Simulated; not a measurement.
Geometry relaxation of Al8Ni6F (part 1 of 3)

Al8Ni6F (slab, 15 atoms in the cell), computed with DFT PBEsol, scalar-relativistic, plane waves, PAW, no spin polarisation.

The structure derives from a Materials Project entry. The input holds or restrains some coordinates. Forces given for the steps count only the free coordinates. It belongs to a series of runs on one base structure; here: F put at a hollow Al-Ni-Ni site. Figures and captions count atoms from 1; the log counts them from 0 in places.

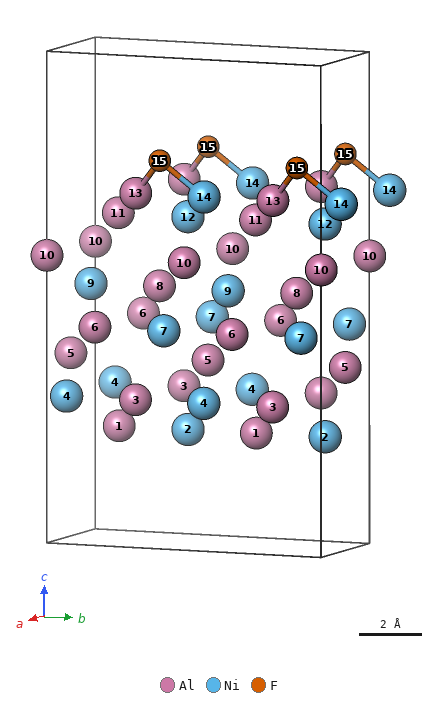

The starting structure (ball-and-stick view of the 1 × 2 repeat of the cell, with the vacuum cut short, seen slightly off an axis; atoms are numbered from 1 in the order of the input). An atom can appear more than once, as a periodic image.

Input file
```yaml
crystal:
  lattice:
    - [4.003139638, 0.0, 0.0]
    - [0.0, 4.8594646026, 0.0]
    - [0.0, 0.0, 27.0892481167]
  atoms:
    - { symbol: Al, position: [0.5, 0.3522170943, 0.3137776273] }
    - { symbol: Ni, position: [0.5, 0.8544290937, 0.3137776273] }
    - { symbol: Al, position: [0.0, 0.6477829057, 0.3564368724] }
    - { symbol: Ni, position: [0.0, 0.1455709063, 0.3564368724] }
    - { symbol: Al, position: [0.5, 0.0, 0.3990961174] }
    - { symbol: Al, position: [0.0, 0.3522170943, 0.4417553625] }
    - { symbol: Ni, position: [0.0, 0.8544290937, 0.4417553625] }
    - { symbol: Al, position: [0.5, 0.6460711206, 0.4858757108] }
    - { symbol: Ni, position: [0.5, 0.146648808, 0.4843233938] }
    - { symbol: Al, position: [0.0, 0.0025825248, 0.5256058973] }
    - { symbol: Al, position: [0.5, 0.3460892599, 0.5718512719] }
    - { symbol: Ni, position: [0.5, 0.8538046537, 0.5715659286] }
    - { symbol: Al, position: [0.0, 0.6496456553, 0.6066175422] }
    - { symbol: Ni, position: [0.0, 0.1480165473, 0.6064626369] }
    - { symbol: F, position: [0.1666666667, 0.8838222854, 0.6509155602] }
basis:
  ecutwfc: 420
kpoints:
  mp_grid: { grid: [7, 6, 1] }
hamiltonian:
  xc: pbesol
scf:
  occupations: { method: gaussian, width: 0.1 }
output:
  forces: true
  eigenvalues: true
  write_density: true
  write_potential: true
  elf: true
  volumetric_format: npy
relax:
  adjacent_minimum: "off"
  f_tol: 0.03
  max_steps: 70
  constraints: [{ sites: [0, 1, 2, 3, 4, 5, 6] }]
efield:
  axis: 3
  dipole_correction: true
  ramp_width: 0.04
```

Launched with:
```bash
dft run input.yaml --threads 2 --pin off --max-ram 5120MiB --backend cpu --events-out ev --progress --plain --runs-dir out
```

What the program printed
```
Engine: dft, x86_64-unknown-linux-gnu
Pseudopotentials: kind: paw
Pseudopotential: Al, paw, valence charge 3, recommended cutoff 420 eV (normal), Al.paw
Pseudopotential: Ni, paw, valence charge 18, recommended cutoff 420 eV (normal), Ni.paw
Pseudopotential: F, paw, valence charge 7, recommended cutoff 420 eV (normal), F.paw
Functional definition: PBEsol
  exchange = pbesol_x
  correlation = pbesol_c
Crystal: 15 atoms, lattice volume = 526.970 Å³
Basis set: ecut = 420 eV, 10323 PW (Γ), exchange–correlation on 54×72×384 points (8 copies of the dense FFT grid, shifted against one another)
Bands: 85, of which v1, the nominal top of the filled ones, is band 70 counted from 1 (69 counted from 0)
Symmetry: 1 space group operations
Space group: P1 (ITA 1), of the structure as read, at distance tolerance 8.1e-5 Å
k-points: 22 of 42 (time reversal used)
Non-local potential: Al, projectors of the file, l = 0: 2, l = 1: 2, l = 2: 1
Non-local potential: Ni, projectors of the file, l = 0: 3, l = 1: 2, l = 2: 3, l = 3: 1
Non-local potential: F, projectors of the file, l = 0: 2, l = 1: 2, l = 2: 1
PAW form: soft (Blöchl's): semilocal exchange-correlation on the pseudo side does not see the compensation charge
PAW frozen core: Al, regenerated for the run's functional, and the local potential with it (the file was generated under x = pbe(κ = 0.804, μ = 0.2195149727645171), c = pbe(β = 0.06672455060314922))
PAW frozen core: Ni, regenerated for the run's functional, and the local potential with it (the file was generated under x = pbe(κ = 0.804, μ = 0.2195149727645171), c = pbe(β = 0.06672455060314922))
PAW frozen core: F, regenerated for the run's functional, and the local potential with it (the file was generated under x = pbe(κ = 0.804, μ = 0.2195149727645171), c = pbe(β = 0.06672455060314922))
PAW one-centre angular grid: Al, 110 points (default); XC on 64 Gauss nodes
PAW one-centre angular grid: Ni, 590 points (default); XC on 64 Gauss nodes
PAW one-centre angular grid: F, 110 points (default); XC on 64 Gauss nodes
Initial density: superposition of atomic densities (neutral atoms: chi_scale 0, normalization atom), corrected by the library's trained network
Initial wavefunctions: pseudopotential atomic-orbital guess
Functional: x = pbesol(κ = 0.804, μ = 0.12345679012345678), c = pbesol(β = 0.046)
SCF iter   1: F=—  HF=-39830.870961 eV  |F-HF|=—  |Δ(HF+E_count)|=         —  Δρ=1.01e-2  dr2=1.15e0  ethr=1.77e-3  p=-0.068 e·Å  D=-2.32e-2 V/Å  ΔV_dip=0.63 eV  dr2_dipole=3.26e-1  V_vac-E_F(+/−)=5.07/4.44 eV  ⟨swp⟩=10.1  Hψ=9644  notcnv=0  defer=29
efield: sawtooth ramp at fractional position 0.9623 (placed from the atoms, in the widest stretch of the axis that holds none; the zero of the levels goes with the place), width 0.0400; the density the first Hamiltonian is built on has a dipole p = -0.068 e·Å; the dipole correction subtracts the counter field D = -2.32e-2 V/Å, which shifts the + side's vacuum level by +0.63 eV against the − side's; the planar-averaged density in the ramp window peaks in size at 4.4e-6 e/Å³
preconditioner: auto → LDOS  [metal: Δε(μ)=0.093 eV  Ē_g=6.156 eV  σ=0.100 eV  W_gap=0.45  n_scr=102 (ndim 8)  ℏωp=15.3 eV  f_vac=0.576  D(μ)=4.83/eV (n_scr^D=10)  β→1.0]
SCF iter   2: F=—  HF=-39830.958716 eV  |F-HF|=—  |Δ(HF+E_count)|=   8.78e-2  Δρ=1.95e-2  dr2=1.32e0  ethr=8.26e-4  p=-0.061 e·Å  D=-2.10e-2 V/Å  ΔV_dip=0.57 eV  dr2_dipole=4.08e-2  V_vac-E_F(+/−)=5.02/4.45 eV  ⟨swp⟩=2.0  Hψ=3232  notcnv=0  defer=185
SCF iter   3: F=—  HF=-39830.819439 eV  |F-HF|=—  |Δ(HF+E_count)|=   1.39e-1  Δρ=6.54e-3  dr2=1.52e-1  ethr=8.26e-4  p=-0.065 e·Å  D=-2.22e-2 V/Å  ΔV_dip=0.60 eV  dr2_dipole=7.14e-3  V_vac-E_F(+/−)=5.01/4.41 eV  ⟨swp⟩=2.1  Hψ=2399  notcnv=0  defer=185
SCF iter   4: F=—  HF=-39830.807805 eV  |F-HF|=—  |Δ(HF+E_count)|=   1.16e-2  Δρ=2.20e-3  dr2=1.81e-2  ethr=1.09e-4  p=-0.067 e·Å  D=-2.30e-2 V/Å  ΔV_dip=0.62 eV  dr2_dipole=1.30e-4  V_vac-E_F(+/−)=4.98/4.36 eV  ⟨swp⟩=2.0  Hψ=2736  notcnv=0  defer=185
SCF iter   5: F=—  HF=-39830.806452 eV  |F-HF|=—  |Δ(HF+E_count)|=   1.35e-3  Δρ=4.46e-4  dr2=9.74e-4  ethr=1.30e-5  p=-0.067 e·Å  D=-2.29e-2 V/Å  ΔV_dip=0.62 eV  dr2_dipole=2.88e-5  V_vac-E_F(+/−)=4.98/4.36 eV  ⟨swp⟩=2.0  Hψ=2816  notcnv=0  defer=185
SCF iter   6: F=—  HF=-39830.806900 eV  |F-HF|=—  |Δ(HF+E_count)|=   4.48e-4  Δρ=1.96e-4  dr2=1.59e-4  ethr=7.00e-7  p=-0.066 e·Å  D=-2.28e-2 V/Å  ΔV_dip=0.62 eV  dr2_dipole=5.61e-7  V_vac-E_F(+/−)=4.97/4.35 eV  ⟨swp⟩=2.0  Hψ=2778  notcnv=0  defer=185
SCF iter   7: F=—  HF=-39830.807005 eV  |F-HF|=—  |Δ(HF+E_count)|=   1.05e-4  Δρ=8.72e-5  dr2=2.98e-5  ethr=1.15e-7  p=-0.066 e·Å  D=-2.27e-2 V/Å  ΔV_dip=0.61 eV  dr2_dipole=1.24e-6  V_vac-E_F(+/−)=4.97/4.35 eV  ⟨swp⟩=2.0  Hψ=2515  notcnv=0  defer=185
SCF iter   8: F=-39830.807030 eV  HF=-39830.807026 eV  |F-HF|=3.61e-6  |Δ(HF+E_count)|=   2.05e-5  Δρ=4.55e-5  dr2=1.10e-5  ethr=1.62e-8  p=-0.066 e·Å  D=-2.27e-2 V/Å  ΔV_dip=0.61 eV  dr2_dipole=1.06e-6  V_vac-E_F(+/−)=4.97/4.35 eV  ⟨swp⟩=26.7  Hψ=22071  notcnv=0
SCF 1 converged in 8 iterations: F = -39830.807030 eV  dr2 = 1.10e-5
  greatest PAW one-centre occupation: 1.001 electrons in one spin orbital (limit 2), on the Ni atom at site 13 (counted from 0), in its partial waves of l = 1
relax step   1: F+E_penalty+E_count = -39830.80702952 eV  Δ(F+E_penalty+E_count) = +0.000e0 eV  max|allowed force component| = 1.491e0 eV/Å  Δτ_max = 0.0000 Å  (8 SCF iters, dr2 threshold 2.25e-5 eV, accepted)
Initial density: handed on by an earlier stage of this run
Initial wavefunctions: those handed on with the density
iter 1 solved again at ethr=1.17e-4 eV; its pass at ethr=3.10e-3 eV (dr2=1.63e-1 eV) is discarded
SCF iter   1: F=—  HF=-39831.080006 eV  |F-HF|=—  |Δ(HF+E_count)|=         —  Δρ=5.01e-3  dr2=1.81e-1  ethr=1.17e-4  p=-0.066 e·Å  D=-2.27e-2 V/Å  ΔV_dip=0.61 eV  dr2_dipole=6.26e-2  V_vac-E_F(+/−)=5.00/4.38 eV  ⟨swp⟩=1.5  Hψ=7111  notcnv=0  defer=186
efield: sawtooth ramp at fractional position 0.9623 (handed on by an earlier solve), width 0.0400; the density the first Hamiltonian is built on has a dipole p = -0.066 e·Å; the dipole correction subtracts the counter field D = -2.27e-2 V/Å, which shifts the + side's vacuum level by +0.61 eV against the − side's; the planar-averaged density in the ramp window peaks in size at 2.1e-6 e/Å³
preconditioner: auto → LDOS  [metal: Δε(μ)=0.006 eV  Ē_g=6.161 eV  σ=0.100 eV  W_gap=0.04  n_scr=102 (ndim 8)  ℏωp=15.3 eV  f_vac=0.575  D(μ)=6.54/eV (n_scr^D=26)  β→1.0]
SCF iter   2: F=—  HF=-39831.052121 eV  |F-HF|=—  |Δ(HF+E_count)|=   2.79e-2  Δρ=2.35e-3  dr2=2.15e-2  ethr=1.17e-4  p=-0.110 e·Å  D=-3.76e-2 V/Å  ΔV_dip=1.02 eV  dr2_dipole=3.09e-6  V_vac-E_F(+/−)=5.38/4.36 eV  ⟨swp⟩=2.3  Hψ=2836  notcnv=0  defer=186
SCF iter   3: F=—  HF=-39831.049416 eV  |F-HF|=—  |Δ(HF+E_count)|=   2.70e-3  Δρ=1.87e-3  dr2=1.36e-2  ethr=1.55e-5  p=-0.102 e·Å  D=-3.49e-2 V/Å  ΔV_dip=0.95 eV  dr2_dipole=3.73e-6  V_vac-E_F(+/−)=5.30/4.36 eV  ⟨swp⟩=2.6  Hψ=3171  notcnv=0  defer=186
SCF iter   4: F=—  HF=-39831.048299 eV  |F-HF|=—  |Δ(HF+E_count)|=   1.12e-3  Δρ=7.09e-4  dr2=1.92e-3  ethr=9.77e-6  p=-0.103 e·Å  D=-3.54e-2 V/Å  ΔV_dip=0.96 eV  dr2_dipole=3.65e-6  V_vac-E_F(+/−)=5.32/4.36 eV  ⟨swp⟩=2.0  Hψ=2477  notcnv=0  defer=186
SCF iter   5: F=—  HF=-39831.048175 eV  |F-HF|=—  |Δ(HF+E_count)|=   1.23e-4  Δρ=1.84e-4  dr2=1.63e-4  ethr=1.38e-6  p=-0.104 e·Å  D=-3.58e-2 V/Å  ΔV_dip=0.97 eV  dr2_dipole=2.36e-6  V_vac-E_F(+/−)=5.33/4.36 eV  ⟨swp⟩=2.0  Hψ=2645  notcnv=0  defer=186
SCF iter   6: F=-39831.048235 eV  HF=-39831.048229 eV  |F-HF|=6.41e-6  |Δ(HF+E_count)|=   5.40e-5  Δρ=9.50e-5  dr2=4.00e-5  ethr=7.19e-8  p=-0.105 e·Å  D=-3.60e-2 V/Å  ΔV_dip=0.97 eV  dr2_dipole=6.50e-7  V_vac-E_F(+/−)=5.34/4.36 eV  ⟨swp⟩=23.4  Hψ=21060  notcnv=0
SCF 2 converged in 6 iterations: F = -39831.048235 eV  dr2 = 4.00e-5
relax step   2: F+E_penalty+E_count = -39831.04823545 eV  Δ(F+E_penalty+E_count) = -2.412e-1 eV  max|allowed force component| = 7.036e-1 eV/Å  Δτ_max = 0.1970 Å  (6 SCF iters, dr2 threshold 1.00e-4 eV, accepted)
SCF iter   1: F=—  HF=-39831.231593 eV  |F-HF|=—  |Δ(HF+E_count)|=         —  Δρ=5.17e-3  dr2=1.27e-1  ethr=1.32e-3  p=-0.105 e·Å  D=-3.60e-2 V/Å  ΔV_dip=0.97 eV  dr2_dipole=2.17e-2  V_vac-E_F(+/−)=5.36/4.38 eV  ⟨swp⟩=3.9  Hψ=4797  notcnv=0  defer=187
efield: sawtooth ramp at fractional position 0.9623 (handed on by an earlier solve), width 0.0400; the density the first Hamiltonian is built on has a dipole p = -0.105 e·Å; the dipole correction subtracts the counter field D = -3.60e-2 V/Å, which shifts the + side's vacuum level by +0.97 eV against the − side's; the planar-averaged density in the ramp window peaks in size at 3.1e-6 e/Å³
preconditioner: auto → LDOS  [metal: Δε(μ)=0.003 eV  Ē_g=6.139 eV  σ=0.100 eV  W_gap=0.02  n_scr=102 (ndim 8)  ℏωp=15.3 eV  f_vac=0.574  D(μ)=6.73/eV (n_scr^D=26)  β→1.0]
SCF iter   2: F=—  HF=-39831.207241 eV  |F-HF|=—  |Δ(HF+E_count)|=   2.44e-2  Δρ=2.26e-3  dr2=3.42e-2  ethr=9.16e-5  p=-0.141 e·Å  D=-4.85e-2 V/Å  ΔV_dip=1.31 eV  dr2_dipole=1.70e-3  V_vac-E_F(+/−)=5.68/4.37 eV  ⟨swp⟩=2.9  Hψ=3336  notcnv=0  defer=187
SCF iter   3: F=—  HF=-39831.200221 eV  |F-HF|=—  |Δ(HF+E_count)|=   7.02e-3  Δρ=1.69e-3  dr2=1.26e-2  ethr=2.46e-5  p=-0.136 e·Å  D=-4.67e-2 V/Å  ΔV_dip=1.27 eV  dr2_dipole=8.65e-4  V_vac-E_F(+/−)=5.63/4.37 eV  ⟨swp⟩=2.3  Hψ=2940  notcnv=0  defer=187
SCF iter   4: F=—  HF=-39831.199169 eV  |F-HF|=—  |Δ(HF+E_count)|=   1.05e-3  Δρ=7.98e-4  dr2=2.51e-3  ethr=9.04e-6  p=-0.136 e·Å  D=-4.68e-2 V/Å  ΔV_dip=1.27 eV  dr2_dipole=1.67e-7  V_vac-E_F(+/−)=5.64/4.37 eV  ⟨swp⟩=2.0  Hψ=2637  notcnv=0  defer=187
SCF iter   5: F=—  HF=-39831.199035 eV  |F-HF|=—  |Δ(HF+E_count)|=   1.34e-4  Δρ=1.66e-4  dr2=1.14e-4  ethr=1.81e-6  p=-0.138 e·Å  D=-4.72e-2 V/Å  ΔV_dip=1.28 eV  dr2_dipole=1.26e-7  V_vac-E_F(+/−)=5.65/4.37 eV  ⟨swp⟩=2.0  Hψ=2680  notcnv=0  defer=187
SCF iter   6: F=—  HF=-39831.199084 eV  |F-HF|=—  |Δ(HF+E_count)|=   4.88e-5  Δρ=1.19e-4  dr2=5.76e-5  ethr=8.24e-8  p=-0.138 e·Å  D=-4.74e-2 V/Å  ΔV_dip=1.28 eV  dr2_dipole=1.12e-6  V_vac-E_F(+/−)=5.65/4.37 eV  ⟨swp⟩=2.2  Hψ=2791  notcnv=0  defer=187
SCF iter   7: F=-39831.199095 eV  HF=-39831.199098 eV  |F-HF|=2.84e-6  |Δ(HF+E_count)|=   1.43e-5  Δρ=6.40e-5  dr2=1.94e-5  ethr=2.23e-8  p=-0.138 e·Å  D=-4.74e-2 V/Å  ΔV_dip=1.28 eV  dr2_dipole=7.80e-7  V_vac-E_F(+/−)=5.65/4.37 eV  ⟨swp⟩=24.3  Hψ=21556  notcnv=0
SCF 3 converged in 7 iterations: F = -39831.199095 eV  dr2 = 1.94e-5
relax step   3: F+E_penalty+E_count = -39831.19909540 eV  Δ(F+E_penalty+E_count) = -1.509e-1 eV  max|allowed force component| = 6.010e-1 eV/Å  Δτ_max = 0.1941 Å  (7 SCF iters, dr2 threshold 3.09e-5 eV, accepted)
SCF iter   1: F=—  HF=-39831.289198 eV  |F-HF|=—  |Δ(HF+E_count)|=         —  Δρ=5.23e-3  dr2=1.10e-1  ethr=9.13e-4  p=-0.138 e·Å  D=-4.74e-2 V/Å  ΔV_dip=1.28 eV  dr2_dipole=1.08e-2  V_vac-E_F(+/−)=5.66/4.38 eV  ⟨swp⟩=4.5  Hψ=4908  notcnv=0  defer=187
efield: sawtooth ramp at fractional position 0.9623 (handed on by an earlier solve), width 0.0400; the density the first Hamiltonian is built on has a dipole p = -0.138 e·Å; the dipole correction subtracts the counter field D = -4.74e-2 V/Å, which shifts the + side's vacuum level by +1.28 eV against the − side's; the planar-averaged density in the ramp window peaks in size at 4.5e-6 e/Å³
preconditioner: auto → LDOS  [metal: Δε(μ)=0.041 eV  Ē_g=6.122 eV  σ=0.100 eV  W_gap=0.22  n_scr=102 (ndim 8)  ℏωp=15.3 eV  f_vac=0.572  D(μ)=6.76/eV (n_scr^D=26)  β→1.0]
SCF iter   2: F=—  HF=-39831.274300 eV  |F-HF|=—  |Δ(HF+E_count)|=   1.49e-2  Δρ=3.04e-3  dr2=3.96e-2  ethr=7.91e-5  p=-0.143 e·Å  D=-4.93e-2 V/Å  ΔV_dip=1.33 eV  dr2_dipole=1.98e-3  V_vac-E_F(+/−)=5.71/4.37 eV  ⟨swp⟩=2.8  Hψ=3309  notcnv=0  defer=187
SCF iter   3: F=—  HF=-39831.271606 eV  |F-HF|=—  |Δ(HF+E_count)|=   2.69e-3  Δρ=3.01e-3  dr2=3.60e-2  ethr=2.85e-5  p=-0.145 e·Å  D=-4.97e-2 V/Å  ΔV_dip=1.35 eV  dr2_dipole=2.24e-3  V_vac-E_F(+/−)=5.72/4.37 eV  ⟨swp⟩=2.0  Hψ=3258  notcnv=0  defer=187
SCF iter   4: F=—  HF=-39831.269112 eV  |F-HF|=—  |Δ(HF+E_count)|=   2.49e-3  Δρ=1.08e-3  dr2=4.71e-3  ethr=2.59e-5  p=-0.144 e·Å  D=-4.95e-2 V/Å  ΔV_dip=1.34 eV  dr2_dipole=1.98e-4  V_vac-E_F(+/−)=5.71/4.37 eV  ⟨swp⟩=1.8  Hψ=1844  notcnv=0  defer=187
SCF iter   5: F=—  HF=-39831.268489 eV  |F-HF|=—  |Δ(HF+E_count)|=   6.23e-4  Δρ=4.28e-4  dr2=6.83e-4  ethr=3.39e-6  p=-0.144 e·Å  D=-4.96e-2 V/Å  ΔV_dip=1.34 eV  dr2_dipole=3.37e-5  V_vac-E_F(+/−)=5.71/4.37 eV  ⟨swp⟩=2.0  Hψ=2680  notcnv=0  defer=187
SCF iter   6: F=-39831.268497 eV  HF=-39831.268458 eV  |F-HF|=3.94e-5  |Δ(HF+E_count)|=   3.09e-5  Δρ=4.88e-5  dr2=8.58e-6  ethr=5.78e-8  p=-0.144 e·Å  D=-4.96e-2 V/Å  ΔV_dip=1.34 eV  dr2_dipole=1.42e-6  V_vac-E_F(+/−)=5.71/4.37 eV  ⟨swp⟩=24.3  Hψ=22426  notcnv=0
SCF 4 converged in 6 iterations: F = -39831.268497 eV  dr2 = 8.58e-6
relax step   4: F+E_penalty+E_count = -39831.26849736 eV  Δ(F+E_penalty+E_count) = -6.940e-2 eV  max|allowed force component| = 3.437e-1 eV/Å  Δτ_max = 0.2000 Å  (6 SCF iters, dr2 threshold 8.04e-5 eV, accepted)
```

The PBEsol relaxation behind this (15 atoms in its input) took 14 min of wall time on 2 threads of Intel Xeon at 2.5 GHz (Skylake/Cascade Lake), with a peak memory of 1.3 GiB. The host was shared, and the program was a development build.
